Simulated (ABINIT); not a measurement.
## Ag (Silver): heat capacity C_V against temperature, fitted and tested on a withheld row

System: Ag (Silver), 1 Ag in the cell, space group Fm-3m. Cell as run: a = 2.868, b = 2.868, c = 2.868 Å, angles 60.0, 60.0, 60.0°, 1 atoms. From the study “Ag (Silver): phonons and their coupling to the electrons”.

Method: DFT PBEsol, scalar-relativistic, plane waves, PseudoDojo norm-conserving pseudopotentials (ABINIT 10.8.3). Settings shared by all rows: cutoff 37 Ha, 12×12×12 k-mesh, nonlocal form Legendre, Gaussian occupations, smearing width 0.01 Ha, 4×4×4 q-mesh, DOS mesh 19×19×19. These meshes don't fix the electron-phonon coupling of Ag (Silver): λ on the q mesh runs from 0.082 to 0.13 with the way of summing, weak coupling throughout. The base run prints -2.0 GPa, mostly the error of a finite basis; the relaxation, with a smoothed and higher cutoff, had brought the cell to rest. An error of this size shows a cutoff that is short for these files. These are harmonic frequencies at zero temperature: anharmonic shifts and linewidths and thermal expansion are left out.

Harmonic thermodynamic functions per atom, summed over the density of states scaled to three modes an atom; melting is ignored.

The table, with one value held back:

| temperature (K) | heat capacity C_V (J/mol-atom/K) |
| --- | --- |
| 0 | 0.00 |
| 50 | 11.36 |
| 100 | 19.78 |
| 200 | 23.47 |
| 300 | ? |
| 400 | 24.56 |
| 500 | 24.70 |
| 600 | 24.77 |
| 700 | 24.82 |
| 800 | 24.85 |
| 900 | 24.87 |
| 1000 | 24.88 |

Q: Fit the rows given and predict the heat capacity C_V at temperature = 300 K.

**Law.** At high temperature the harmonic heat capacity approaches 3R as C_V = 3R (1 − Θ²/20T² + b/T⁴), a parabola in 1/T², with Θ the second-moment Debye temperature. Only rows above 0.85 × 3R are used. In symbols, C_V = c0 + c1 w + c2 w², w = 10⁴/T², with heat capacity C_V in J/mol-atom/K.

**Fit.** Least squares on 8 rows gives c0 = 24.9453, c1 = -6.2359 and c2 = 1.339.

| temperature (K) | w | computed | fit | computed − fit |
| --- | --- | --- | --- | --- |
| 200 | 0.25 | 23.47 | 23.470 | 0.000 |
| 400 | 0.0625 | 24.56 | 24.561 | -0.001 |
| 500 | 0.04 | 24.70 | 24.698 | 0.002 |
| 600 | 0.027778 | 24.77 | 24.773 | -0.003 |
| 700 | 0.020408 | 24.82 | 24.819 | 0.001 |
| 800 | 0.015625 | 24.85 | 24.848 | 0.002 |
| 900 | 0.012346 | 24.87 | 24.869 | 0.001 |
| 1000 | 0.01 | 24.88 | 24.883 | -0.003 |

The intercept, 24.95, stands against 3R = 24.94 J/(mol K). From the linear term, Θ = √(−20 × 10⁴ c1 / c0) = 224 K.

**Prediction.** At temperature = 300 K, w = 0.11111, so the law predicts 24.269 J/mol-atom/K. The computed value is 24.27 J/mol-atom/K, within one unit of its last digit of the prediction. The row lies between fitted rows, so this is an interpolation. The miss is of the size of the rounding of the printed values.

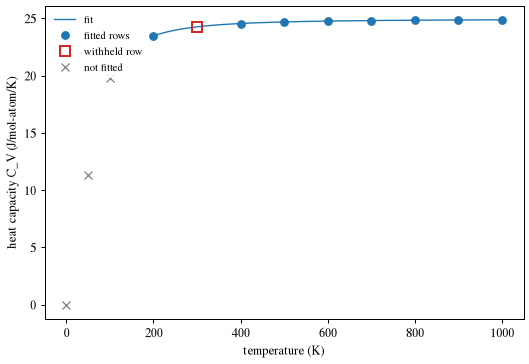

The rows, the fitted law and the withheld row.

Measured cost of this study's runs, whether or not they are used above (ABINIT, PBEsol, Ag, 1 atom, k-mesh 12×12×12, cutoff 37 Ha), on shared hosts:

| run | q-mesh | hardware | wall time |
| --- | --- | --- | --- |
| single point | – | 8 MPI ranks of AMD EPYC 7B13 (Zen 3) | 6.9 s |
| phonons by linear response | 4×4×4 | 8 MPI ranks of AMD EPYC 7B13 (Zen 3) | 21 min |
| phonon density of states | 4×4×4 | 1 thread of AMD EPYC 7B13 (Zen 3) | 0.79 s |

Each time is that of one step. Some steps read the files of earlier runs, which need not all be listed here.

[Hosts, paths, dates, database ids (printed as entryN), source tags and the programs' standing remarks are cut or masked in the printed files.]
